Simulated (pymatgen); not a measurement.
# X-ray powder lines of V₃Sb₂

V₃Sb₂ is trigonal, space group R3̄m (No. 166). This is a computed pattern, not a measured one: kinematic X-ray intensities for Cu Kα₁ radiation (1.5406 Å) from 5° to 40°, with the atoms at rest and neutral spherical atoms. Lines under 1 % of the strongest are left out.

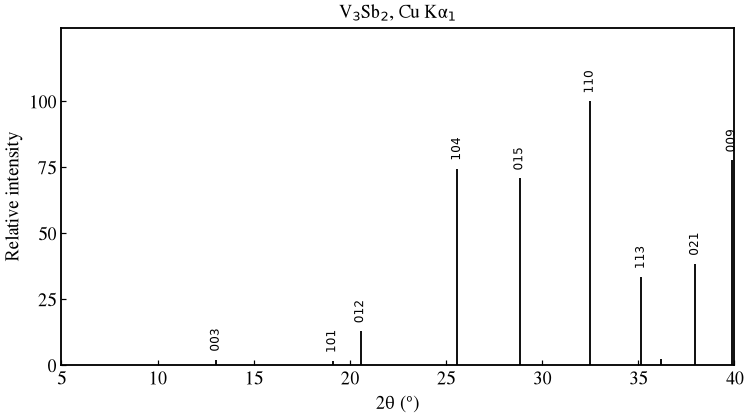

**What d belongs to the highest line, at 2θ = 32.50°?** d = λ / (2 sin θ) = 1.5406 / (2 × sin 16.250°) = 2.753 Å; the planes are (110).

**(110) stands at 32.50° and (009) at 39.88°. What are a and c of this trigonal cell?** (110) gives a = d√(4(h² + hk + k²)/3) = 2.752 × 2.000 = 5.50 Å; (009) gives c = 9d = 9 × 2.259 = 20.33 Å.

**How many lines reach a fifth of the strongest?** Six: at 25.6°, 28.8°, 32.5°, 35.2°, 38.0° and 39.9°.

**Where would the line at 37.97° stand with Co Kα radiation (1.79026 Å)?** The spacing stays at 2.368 Å, so sin θ = 1.79026 / (2 × 2.368) = 0.3780 and 2θ = 44.4°.

Run time: 2.9 s on 1 thread of Arm Neoverse N1, shared host (pymatgen, X-ray powder pattern, V3Sb2).
